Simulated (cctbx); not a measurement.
# Measured and computed structure factors of AlNi

AlNi (space group Pm3̄m, No. 221), with a = 2.887 Å. The computed values come from a density by PBE in GPAW (a 900 eV cutoff and 17 × 17 × 17 k-points); “free atoms” stands for superposed spherical atoms, computed with PBE as well. The measured values come from quantitative convergent-beam electron diffraction near zone axes, 10 to 20 patterns a value, Debye–Waller factors refined with them and taken out (X. Sang, A. Kulovits, G. Wang and J. Wiezorek, arXiv:1210.6381 (2012)). Values are per cell.

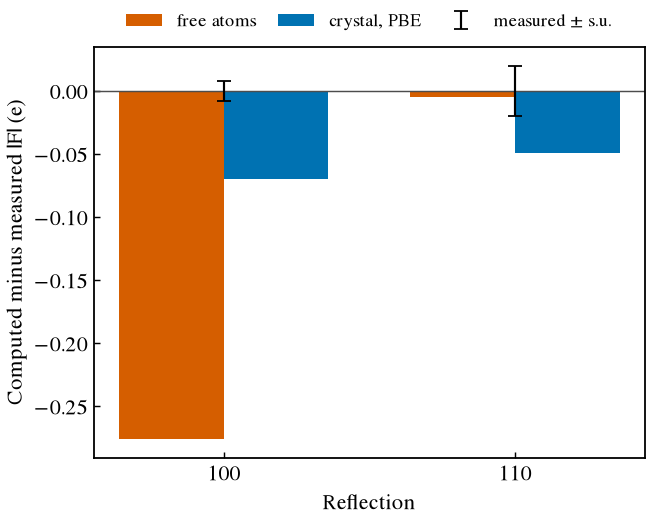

```
reflection    measured (e)  free atoms (e)  crystal (e)
       100  13.722 ± 0.008          13.446       13.652
       110    28.98 ± 0.02          28.975       28.931
```

Summed over the reflections shown, the free atoms miss the measurement by 0.66 % and the crystal's density by 0.28 %. Bonding explains most of this misfit. The largest miss of the computed density is on 100: 13.652 e against 13.722 ± 0.008 e measured.

Measured cost of this study's runs, whether or not they are used above (AlNi), on shared hosts:

| program | run | level | atoms | k-mesh | cutoff | hardware | wall time |
| --- | --- | --- | --- | --- | --- | --- | --- |
| GPAW | SCF and density | PBE | 2 | 17×17×17 | 900 eV | 4 MPI ranks of Arm Neoverse V1 | 15 s |
| cctbx | structure factors | – | – | – | – | 1 thread of Arm Neoverse V1 | 0.27 s |

Each time is that of one step. Some steps read the files of earlier runs, which need not all be listed here.
